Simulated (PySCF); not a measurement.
# methyl isopropyl ketone (C5H10O): NMR shifts and electronic excitations at several levels of theory, part 2 of 2

PySCF 2.14.0. Atoms count from 0. The steps go on from the part before.

### 7 Shielding tensors: PBE0/pcSseg-0

What the job is given:

```
{"job": {"kind": "nmr", "xc": "PBE0", "basis": "pcSseg-0", "pop": true}, "charge": 0, "multiplicity": 1}
C      2.115436     0.330006    -0.048634
C      0.917660    -0.555788     0.200165
O      1.022891    -1.595760     0.805595
C     -0.426804    -0.082411    -0.344832
C     -1.463438    -1.191402    -0.279038
C     -0.891879     1.173271     0.399738
H      2.242014     0.514563    -1.127037
H      1.981732     1.311895     0.430568
H      3.014267    -0.151776     0.355205
H     -0.255708     0.200433    -1.400559
H     -1.660505    -1.474628     0.765449
H     -2.409893    -0.866474    -0.736663
H     -1.116132    -2.095643    -0.798495
H     -1.863534     1.509806     0.007905
H     -0.186538     2.010939     0.297003
H     -1.019569     0.962971     1.473629
```

Method: GIAO PBE0/pcSseg-0 NMR shielding, non-relativistic, gas phase.

Output:

```text
coarse grid: 12720 points
cycle   1  E = -270.7480246723  dE =  5.228e-01  |g| = 7.531e-01  |ddm| = 3.727e+00
cycle   2  E = -270.3688328971  dE =  3.792e-01  |g| = 1.587e+00  |ddm| = 4.003e+00
cycle   3  E = -270.8688032628  dE = -5.000e-01  |g| = 1.296e-01  |ddm| = 3.103e+00
cycle   4  E = -270.8726109051  dE = -3.808e-03  |g| = 4.729e-02  |ddm| = 1.873e-01
cycle   5  E = -270.8731036126  dE = -4.927e-04  |g| = 7.785e-03  |ddm| = 6.906e-02
cycle   6  E = -270.8731163225  dE = -1.271e-05  |g| = 2.615e-03  |ddm| = 9.309e-03
cycle   7  E = -270.8731177421  dE = -1.420e-06  |g| = 4.549e-04  |ddm| = 5.980e-03
final grid: 120968 points
cycle   8  E = -270.8291663304  dE = -2.381e-05  |g| = 6.886e-03  |ddm| = 2.862e-02
cycle   9  E = -270.8291495839  dE =  1.675e-05  |g| = 1.151e-02  |ddm| = 2.139e-02
cycle  10  E = -270.8291762824  dE = -2.670e-05  |g| = 2.001e-03  |ddm| = 1.580e-02
cycle  11  E = -270.8291770836  dE = -8.012e-07  |g| = 9.316e-05  |ddm| = 2.315e-03
cycle  12  E = -270.8291770855  dE = -1.938e-09  |g| = 4.852e-05  |ddm| = 2.700e-04
cycle  13  E = -270.8291770861  dE = -6.106e-10  |g| = 8.570e-06  |ddm| = 7.931e-05
converged SCF energy = -270.8291770861

GIAO shielding tensors (ppm)
atom      isotropic    diamagn.    paramagn.     s11        s22        s33       span
  0 C      161.189     249.208     -88.018    136.912    149.193    197.462     60.550
  1 C      -32.825     249.821    -282.646   -124.848    -78.623    104.997    229.845
  2 O     -428.229     395.859    -824.089  -1164.161   -494.818    374.290   1538.451
  3 C      150.331     247.178     -96.847    126.173    145.107    179.713     53.540
  4 C      173.014     244.257     -71.244    162.026    168.369    188.646     26.619
  5 C      170.020     246.229     -76.209    151.640    166.310    192.110     40.469
  6 H       30.442      28.998       1.444     27.131     29.548     34.646      7.515
  7 H       29.899      28.817       1.082     25.630     30.713     33.355      7.724
  8 H       30.804      29.238       1.566     27.520     28.737     36.156      8.636
  9 H       30.513      32.603      -2.090     26.948     30.158     34.434      7.485
 10 H       31.462      29.512       1.950     28.157     29.283     36.946      8.789
 11 H       31.999      30.058       1.941     27.755     29.948     38.294     10.539
 12 H       31.542      29.601       1.941     27.142     28.937     38.547     11.405
 13 H       31.464      30.447       1.017     27.405     29.344     37.643     10.237
 14 H       31.253      29.955       1.299     26.867     30.208     36.685      9.818
 15 H       31.818      29.771       2.047     28.279     29.714     37.460      9.181
```

Run time: 7 s. Hardware: 1 thread, shared host.

In short: δ C1 226.3, C3 43.2, C0 32.3, C4 22.0, H6 2.45, H9 2.32 ppm (means over like atoms).

### 8 TDDFT and polarisability: HF/def2-SVPD

Same as in step 7 but for these lines:

```diff
@@ -1,2 +1,2 @@
-{"job": {"kind": "nmr", "xc": "PBE0", "basis": "pcSseg-0", "pop": true}, "charge": 0, "multiplicity": 1}
+{"job": {"kind": "uv", "xc": "HF", "basis": "def2-SVPD", "ip": true}, "charge": 0, "multiplicity": 1}
 C      2.115436     0.330006    -0.048634
```

With the program's defaults for keys left out, this is: TDDFT HF/def2-SVPD, vertical, gas phase, core orbitals frozen in the response.

Output:

```text
final grid: 120968 points
cycle   1  E = -269.6890267259  dE =  1.013e+00  |g| = 7.658e-01  |ddm| = 4.859e+00
cycle   2  E = -269.7725078121  dE = -8.348e-02  |g| = 6.088e-01  |ddm| = 1.652e+00
cycle   3  E = -269.8416701985  dE = -6.916e-02  |g| = 7.731e-02  |ddm| = 9.511e-01
cycle   4  E = -269.8442476527  dE = -2.577e-03  |g| = 1.783e-02  |ddm| = 2.459e-01
cycle   5  E = -269.8444166508  dE = -1.690e-04  |g| = 7.895e-03  |ddm| = 6.069e-02
cycle   6  E = -269.8444598685  dE = -4.322e-05  |g| = 3.299e-03  |ddm| = 3.370e-02
cycle   7  E = -269.8444666019  dE = -6.733e-06  |g| = 9.727e-04  |ddm| = 1.167e-02
cycle   8  E = -269.8444672049  dE = -6.030e-07  |g| = 2.272e-04  |ddm| = 3.294e-03
cycle   9  E = -269.8444672329  dE = -2.804e-08  |g| = 5.732e-05  |ddm| = 7.904e-04
cycle  10  E = -269.8444672347  dE = -1.795e-09  |g| = 1.421e-05  |ddm| = 2.609e-04
cycle  11  E = -269.8444672348  dE = -1.016e-10  |g| = 3.650e-06  |ddm| = 7.208e-05
converged SCF energy = -269.8444672348

Static polarisability (au): isotropic 60.511, principal 53.054 63.712 64.765

Singlet excitations
state   eV       nm        f      main configurations
  1   5.0706    244.5   0.00008   H->L+4 0.41, H->L+3 0.18, H->L+5 0.10
  2   8.9454    138.6   0.02077   H->L 0.65, H->L+2 0.14
  3   9.4694    130.9   0.26955   H-1->L+4 0.20, H-3->L+4 0.14, H-1->L+3 0.11
  4   9.6296    128.8   0.00685   H-4->L+4 0.13
  5   9.9895    124.1   0.00508   H->L+3 0.41, H->L+6 0.10
  6  10.1374    122.3   0.00829   H->L+2 0.31, H->L+4 0.18, H->L 0.11
  7  10.3523    119.8   0.01819   H->L+2 0.22, H->L+3 0.10
  8  10.3845    119.4   0.09994   H->L+1 0.56
  9  10.6792    116.1   0.01526   H-1->L 0.38, H-2->L 0.16
 10  10.8387    114.4   0.03849   H-2->L 0.46, H-1->L 0.20

Triplet excitations (Tamm-Dancoff, eV): 4.5004 5.5670 8.7094 8.7792
Vertical ionisation energy (delta-SCF) = 8.2335 eV
```

It took 19 s on 1 thread, shared host.

The orbitals next to the gap, with their largest atomic shares:

```
orbital      eV                      atoms
 HOMO−3  -13.69  O2 27 %, C4 18 %, C1 12 %
 HOMO−2  -13.29  C3 22 %, C4 22 %, C5 15 %
 HOMO−1  -13.07  O2 22 %, C3 20 %, C5 15 %
   HOMO  -11.11  O2 48 %, C1 15 %, C3 13 %
   LUMO    2.53   C0 17 %, C5 15 %, H6 8 %
 LUMO+1    3.18  C0 18 %, C4 13 %, H6 10 %
 LUMO+2    3.32  C5 15 %, O2 13 %, C4 10 %
```

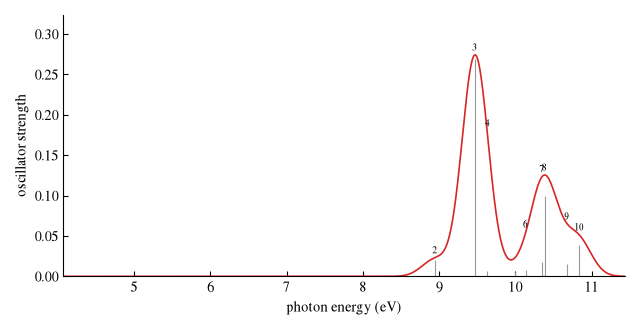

Absorption spectrum from the 10 singlet states computed; above the last one it falls off for lack of states. Lines are broadened to a width of 0.40 eV (Gaussian).

Further results of this job:

```
           property  computed  measured
  dipole moment (D)      3.30      2.77
polarisability (Å³)      8.97         –
 HOMO–LUMO gap (eV)     13.63         –
      −ε(HOMO) (eV)     11.11         –
```

Measured: unstated (gas or solution; conformer average); Muller, Mokrushina, Arlt, J. Chem. Eng. Data 57 (2012) 1231, supporting information.

### 9 Side by side: NMR shifts

Shifts (ppm) of some atoms, chosen among heavy atoms and hydrogens apart, means over like atoms, with basis size and wall time:

```
             run     C1    C3    C0    C4    H9    H6     O2  functions  time
    PBE0/cc-pVDZ  205.8  43.8  27.1  20.4  2.20  1.94  638.3        134  16 s
    PBE0/cc-pVTZ  213.2  43.7  27.8  19.8  2.47  2.09  654.2        320  64 s
PBE0/aug-cc-pVDZ  208.8  44.2  26.7  19.1  2.56  2.18  612.0        228  40 s
   PBE0/IGLO-III  220.5  45.4  28.6  20.3  2.54  2.14  660.2        310  60 s
   PBE0/pcSseg-0  226.3  43.2  32.3  22.0  2.32  2.45  766.1         74   7 s
        measured      –  41.6     –  18.2  2.58     –      –          –     –
```

Measured: solution, not stated per compound (mostly CDCl3 or CCl4); Pretsch, Buehlmann, Badertscher, Structure Determination of Organic Compounds, 4th ed. (2009).

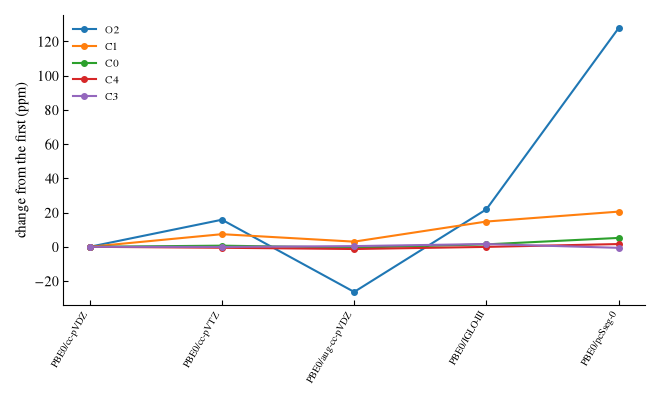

How five of the tabulated atoms move from run to run.

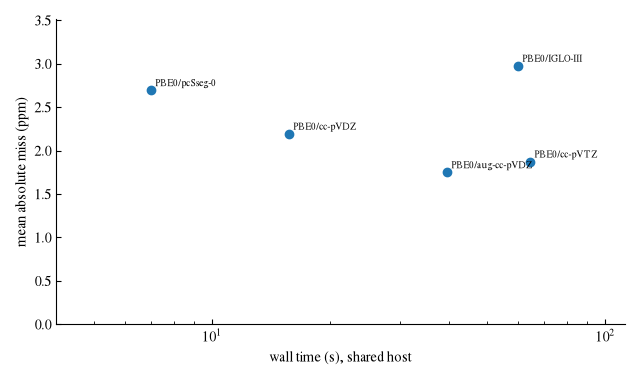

Cost against miss for the 2 measured 13C shifts.

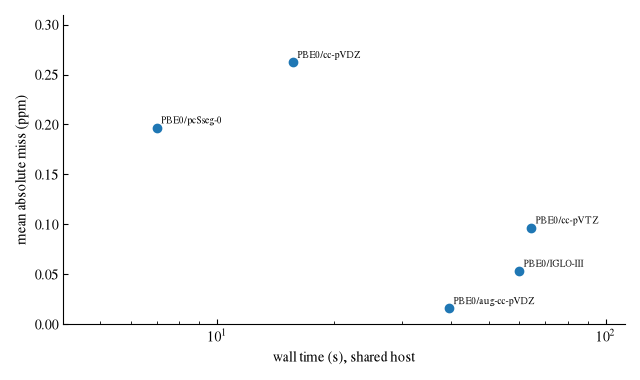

Cost against miss for the 2 measured 1H shifts.

### 10 Results

What follows sums up all 2 parts.

```
                                                              quantity                                                                    value
                                                           point group                                                                       C1
                                  rotational constants (main isotopes)                                                     4.73, 3.01, 2.14 GHz
13C shifts against TMS (PBE0/cc-pVDZ, means over atoms taken as alike)                                              205.8, 43.8, 27.1, 20.4 ppm
 1H shifts against TMS (PBE0/cc-pVDZ, means over atoms taken as alike)                                                     2.20, 1.94, 0.97 ppm
                                 17O shifts against H2O (PBE0/cc-pVDZ)                                                                638.3 ppm
                              measured, and computed on the same scale  C3 δ 41.6, 43.8; C4 δ 18.2, 20.4; H9 δ 2.58, 2.20; H10 δ 1.11, 0.97 ppm
                                         lowest singlet (HF/def2-SVPD)                                              5.07 eV (245 nm), f = 0.000
                              brightest single state of those computed                                              state 3, 9.47 eV, f = 0.270
                                                        lowest triplet                                                                  4.50 eV
                                     vertical ionisation energy (ΔSCF)                                                                  8.23 eV
                                              range of the shift of O2                                                       612.0 to 766.1 ppm
```

In words: Single values in the summary come from the first run of each kind that ended normally (PBE0/cc-pVDZ; HF/def2-SVPD), which need not be the best level. At PBE0/cc-pVDZ: Shielding is most anisotropic at O2 (span 1232 ppm, paramagnetic term -695 ppm). Against the measured 1H shifts the unscaled results are off by 0.26 ppm on average (signed mean -0.26, 2 signals). Vibration, temperature and solvent are missing from the calculation, and it holds one conformer, so part of the miss against the measured shifts is not the functional's. The lowest singlet, at 5.07 eV, is HOMO→LUMO+4 0.41, HOMO→LUMO+3 0.18 and is dark; of the 10 states computed, the strongest absorption comes from state 3 at 9.47 eV. The lowest triplet lies 0.57 eV below the lowest singlet (triplets in Tamm-Dancoff, singlets in full TDDFT). At HF/def2-SVPD, the highest states lie near or above the ionisation energy, where they hang on the basis. The orbital energy would give 11.11 eV for ionisation, ΔSCF gives 8.23 eV. The dipole moment, 3.30 D, compares with 2.77 D measured (one conformer here). Across the 5 runs the shift of O2 moves most, between 612.0 (PBE0/aug-cc-pVDZ) and 766.1 ppm (PBE0/pcSseg-0). For the 2 measured 13C shifts, PBE0/aug-cc-pVDZ misses least (1.7 ppm, 40 s) and PBE0/IGLO-III most (3.0 ppm, 60 s); the quickest, PBE0/pcSseg-0, misses by 2.7 ppm in 7 s. For the 2 measured 1H shifts, PBE0/aug-cc-pVDZ misses least (0.02 ppm, 40 s) and PBE0/cc-pVDZ most (0.26 ppm, 16 s); the quickest, PBE0/pcSseg-0, misses by 0.20 ppm in 7 s. One molecule ranks no method: errors cancel, and vibration and temperature are missing from all runs.
